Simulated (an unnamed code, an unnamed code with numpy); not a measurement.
# Si: band edges, effective masses and transport, part 3 of 3

Aim: where do the bands of Si have their extrema, how heavy are electrons and holes, and what Seebeck coefficient follows?

unnamed code; DFT r2SCAN, scalar-relativistic, plane waves, PAW; PAW set soft_1.

So far. Step 5 (Band mesh and path): On this path the gap is indirect, 0.78 eV, with the valence top at Γ and the conduction bottom between Γ and X. The least direct gap is 2.74 eV. Step 8 (Curvature at the band edges): The refined gap is 0.771 eV, 41 meV under the value on the ground-state mesh, which misses an extremum. The valence top is threefold here, which spin–orbit coupling would split.

## 9. Transport from the interpolated bands (continued)

Rigid bands, constant relaxation time; rows that the mesh does not resolve are left out; x, y and z agree. Transport, by row, the first 40 of 48 rows:

```
T (K)  doping (cm^-3, + holes)  mu - E_VBM (eV)  S x (uV/K)  sigma/tau x (1/(Ω m s))  kappa_e/tau x (W/(m K s))  S² sigma/tau x (W/(m K² s))  R_H, B along z (cm³/C)  Lorenz number (1e-8 V²/K²)  conductivity mass (m_e)  minority/majority carriers  mean S with tau ~ 1/DOS (uV/K)
  300                 -1.00e21            1.041       -46.1                  8.15e19                    5.77e14                      1.73e11                -0.00397                        2.36                    0.346                    7.00e-20                             -30
  300                 -3.00e20           0.9071       -78.7                  2.70e19                    1.90e14                      1.67e11                  -0.016                        2.34                    0.313                    4.10e-17                           -34.7
  300                 -1.00e20           0.8325      -132.9                  9.67e18                    6.07e13                      1.71e11                 -0.0527                        2.09                    0.292                    2.20e-15                           -91.3
  300                 -3.00e19            0.782      -220.7                  2.98e18                    1.70e13                      1.45e11                  -0.179                        1.91                    0.284                    5.20e-14                          -178.8
  300                 -1.00e19           0.7478      -310.9                  9.99e17                    5.52e12                      9.66e10                  -0.539                        1.84                    0.282                    5.90e-13                          -267.7
  300                 -3.00e18           0.7146      -413.1                  3.00e17                    1.64e12                      5.13e10                    -1.8                        1.82                    0.281                    7.10e-12                          -369.2
  300                 -1.00e18           0.6857      -507.4                  1.00e17                    5.44e11                      2.58e10                    -5.4                        1.81                    0.281                    6.50e-11                          -463.2
  300                 -1.00e17           0.6259      -705.6                  1.00e16                    5.43e10                       4.99e9                     -54                        1.81                    0.281                     6.60e-9                          -661.3
  300                  1.00e17           0.1388       715.1                  9.36e15                    6.06e10                       4.79e9                    62.2                        2.16                    0.301                     6.60e-9                           622.9
  300                  1.00e18           0.0789       517.1                  9.38e16                    6.05e11                      2.51e10                    6.21                        2.15                      0.3                    6.50e-11                           425.1
  300                  3.00e18           0.0498       423.5                  2.82e17                    1.82e12                      5.06e10                    2.06                        2.14                    0.299                    7.00e-12                           331.7
  300                  1.00e19           0.0161       323.1                  9.52e17                    6.02e12                      9.94e10                   0.609                        2.11                    0.296                    5.70e-13                           232.9
  300                  3.00e19          -0.0187       236.8                  2.92e18                    1.77e13                      1.64e11                   0.197                        2.02                     0.29                    4.90e-14                           154.4
  300                  1.00e20          -0.0669       149.1                  9.88e18                    5.58e13                      2.19e11                  0.0551                        1.88                    0.285                    2.30e-15                           102.7
  300                  3.00e20          -0.1371        73.6                  2.85e19                    1.76e14                      1.54e11                  0.0169                        2.06                    0.297                    5.10e-17                            58.1
  300                  1.00e21          -0.3028        32.5                  8.04e19                    5.86e14                      8.51e10                 0.00464                        2.43                    0.351                    2.50e-20                            14.4
  600                 -1.00e21            1.032       -86.7                  8.11e19                    1.10e15                      6.10e11                -0.00397                        2.25                    0.347                    1.60e-10                           -53.5
  600                 -3.00e20           0.8851      -146.8                  2.62e19                    3.43e14                      5.63e11                 -0.0153                        2.19                    0.323                     9.30e-9                           -88.5
  600                 -1.00e20           0.7966      -220.6                  9.10e18                    1.14e14                      4.43e11                  -0.049                        2.08                     0.31                     1.60e-7                          -159.9
  600                 -3.00e19           0.7218      -316.2                  2.78e18                    3.37e13                      2.78e11                  -0.167                        2.02                    0.304                     2.20e-6                          -255.8
  600                 -1.00e19           0.6613      -408.5                  9.32e17                    1.12e13                      1.55e11                  -0.505                           2                    0.303                     2.10e-5                          -348.2
  600                 -3.00e18           0.5977        -511                  2.80e17                    3.46e12                      7.31e10                   -1.68                        2.06                    0.302                     2.40e-4                          -450.7
  600                 -1.00e18           0.5406      -601.9                  9.38e16                    1.49e12                      3.40e10                   -5.02                        2.65                    0.301                      0.0022                          -541.6
  600                 -1.00e17           0.4301      -551.6                  1.28e16                    2.90e12                       3.90e9                   -26.3                        37.7                        -                        0.16                          -493.1
  600                  1.00e17           0.3343       556.4                  1.29e16                    2.86e12                       4.00e9                    29.6                        36.9                        -                        0.16                             524
  600                  1.00e18           0.2238       602.5                  9.48e16                    1.33e12                      3.44e10                    5.41                        2.34                    0.298                      0.0022                           540.3
  600                  3.00e18           0.1667       511.5                  2.83e17                    2.99e12                      7.41e10                    1.82                        1.76                    0.298                     2.40e-4                           449.3
  600                  1.00e19           0.1031       408.6                  9.44e17                    9.60e12                      1.58e11                   0.543                         1.7                    0.299                     2.10e-5                             348
  600                  3.00e19           0.0426       315.3                  2.83e18                    2.88e13                      2.81e11                    0.18                        1.69                    0.299                     2.20e-6                             259
  600                  1.00e20          -0.0319       215.4                  9.37e18                    9.72e13                      4.35e11                  0.0525                        1.73                    0.301                     1.60e-7                           170.9
  600                  3.00e20          -0.1225       130.4                  2.71e19                    3.09e14                      4.61e11                  0.0167                         1.9                    0.312                     9.00e-9                              99
  600                  1.00e21          -0.2946        65.4                  7.98e19                    1.09e15                      3.42e11                 0.00469                        2.28                    0.353                    9.70e-11                            35.1
  900                 -1.00e21            1.015      -121.8                  8.06e19                    1.57e15                      1.20e12                -0.00391                        2.16                     0.35                     3.20e-7                             -79
  900                 -3.00e20           0.8503      -197.4                  2.54e19                    4.80e14                      9.90e11                 -0.0145                         2.1                    0.333                     8.90e-6                          -135.5
  900                 -1.00e20           0.7409        -280                  8.69e18                    1.62e14                      6.82e11                 -0.0457                        2.07                    0.324                     1.10e-4                          -213.6
  900                 -3.00e19           0.6385      -377.3                  2.64e18                    5.40e13                      3.76e11                  -0.154                        2.27                     0.32                      0.0014                          -309.7
  900                 -1.00e19           0.5515      -455.1                  9.04e17                    3.36e13                      1.87e11                  -0.445                        4.13                    0.316                       0.012                          -386.9
  900                 -3.00e18           0.4655        -431                  3.33e17                    5.30e13                      6.18e10                  -0.971                        17.7                        -                        0.11                          -362.1
  900                 -1.00e18           0.4138      -227.9                  2.20e17                    7.49e13                      1.15e10                  -0.666                        37.7                        -                        0.43                            -167
  900                 -1.00e17           0.3841       -26.2                  2.03e17                    8.07e13                       1.39e8                  0.0594                        44.2                        -                        0.92                            17.5
```

Mean of the diagonal. Table of Seebeck coefficient by p-type doping:

```
p-type doping (cm^-3)  300 K (μV/K)  600 K (μV/K)  900 K (μV/K)
               1.0e17           715           556          23.5
               1.0e18           517           602           223
               3.0e18           424           512           420
               1.0e19           323           409           439
               3.0e19           237           315           360
               1.0e20           149           215           261
               3.0e20          73.6           130           173
               1.0e21          32.5          65.4            96
```

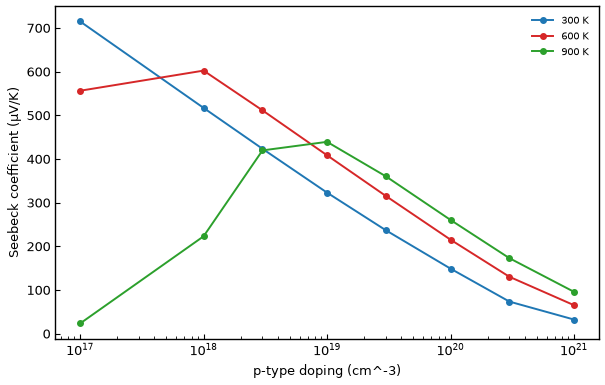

Seebeck coefficient against p-type doping.

Density of states against energy, zero at the valence-band maximum; read off at these points:

```
energy (eV)  density of states (states/eV/cell)
      -1.46                                1.15
      -1.40                                1.08
      -1.20                               0.811
      -1.00                               0.606
      -0.80                               0.458
      -0.60                               0.345
      -0.40                               0.264
      -0.20                               0.164
       0.00                               0.008
       0.20                                   0
       0.40                                   0
       0.60                                   0
       0.80                               0.056
       1.00                                0.27
       1.20                               0.350
       1.40                               0.458
       1.60                               0.584
       1.80                               0.678
       2.00                               0.917
       2.20                                1.02
```

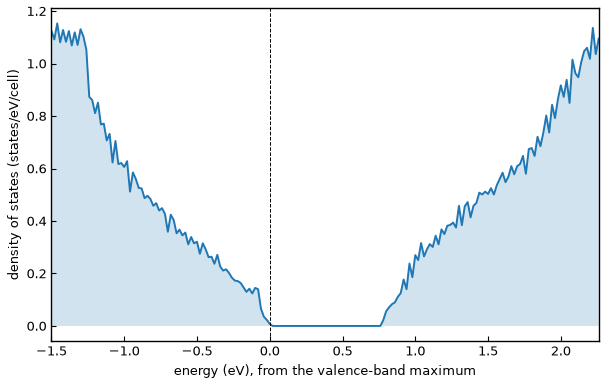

Density of states against energy.

The hot, lightly doped rows show conduction by both carriers. Its onset is set by the gap, which a semilocal level does not get right.

Settings: bands on 18×18×18 points, 1247 star functions (5 a point), sums on 108×108×108; no shift of the gap.

The thermal density-of-states mass of electrons, 1.1 mₑ, agrees with 1.1 mₑ from the curvature and the valley count.

## 10. What came out

```yaml
gap: 0.771 eV, indirect
valence_band_maximum: Γ
conduction_band_minimum: Γ–X at 0.84
electron_masses_m: 0.191, 0.191, 0.934
electron_valleys: 6
hole_masses_along_100_from_the_top_branch_down_m: 0.252, 0.252, 0.172
hole_masses_along_111_from_the_top_branch_down_m: 0.63, 0.63, 0.0947
seebeck_coefficient_at_300_k_n_type_1e19_cm_minus3_x_y_z: -311, -311, -311 µV/K
seebeck_coefficient_at_300_k_p_type_1e19_cm_minus3_x_y_z: 323, 323, 323 µV/K
```

Si has an indirect gap of 0.77 eV at this level, from Γ to Γ–X at 0.84, with conductivity masses of 0.26 mₑ (from the curvature) for electrons and 0.3 mₑ (thermal average) for holes. The conduction valley is strongly anisotropic: its heaviest mass is 4.9 times its lightest. The valence top is 3-fold degenerate, so holes have several branches whose masses depend on direction. At 1e20 cm⁻³ and 300 K the power factor over τ is larger for holes, by a factor of 1.3; equal relaxation times are assumed, which favours heavy bands. At low doping and high temperature, carriers excited across this gap cut the Seebeck coefficient and raise the Lorenz number. Between 1e17 and 1e18 cm⁻³ the Seebeck coefficient of holes falls by 198 µV/K, the (k/e) ln 10 = 198 µV/K a decade of a non-degenerate gas. At 300 K and 1e18 cm⁻³ the holes give a Lorenz number of 2.15e-8 V²/K², against 1.86e-8 for one parabolic band: non-parabolic or further bands raise it, and so does an edge that the interpolation resolves poorly, so the value is rough. Semilocal functionals usually give gaps that are too small, and light masses that are too light along with them. Without spin–orbit coupling the valence top is threefold; the coupling would split off one band and change the heavy-hole masses. The PAW files were made for PBE, whichever functional acts on the valence electrons.

Calculation against experiment:

```
                 quantity  measured           r2SCAN
band gap (least gap) (eV)      1.12  0.77 (-0.35 eV)
```

Measured values from pmc:6179974 (2018).

How well it matches: The band gap is off by -0.35 eV: fair agreement. Local and semilocal functionals usually give gaps below the measured ones. An optical gap can lie under the band gap by the exciton's binding. Zero-point and thermal motion shift the measured gap.

Wall times in the study that this comes from, which may hold more runs than are used here (unnamed code, r2SCAN, Si, 2 atoms, cutoff 500 eV), all on 4 threads of AMD EPYC (Zen 3), shared host:

| run | k-mesh | dense mesh | runs | wall time |
| --- | --- | --- | --- | --- |
| SCF | 6×6×6 | – | 1 | 1.5 s |
| cell relaxation | 8×8×8 | – | 2 | 3.2 to 5.6 s each |
| SCF, dense-mesh levels and bands, from a saved state | 8×8×8 | 18×18×18 | 1 | 3.8 s |
| SCF and states at listed k-points, from a saved state | 8×8×8 | – | 3 | 1.6 to 2.5 s each |

Each time is that of one step. Some steps read the files of earlier runs, which need not all be listed here.

[Launcher and loader lines and one remark on files are left out of these logs.]

[Logs are printed without paths, hosts, clocks, repeated set-up lines and the standing remarks that a program may print on its own settings, such as how far it seeks lower states.]

[Hosts, paths, dates, database ids (printed as entryN), source tags and the programs' standing remarks are cut or masked in the printed files.]
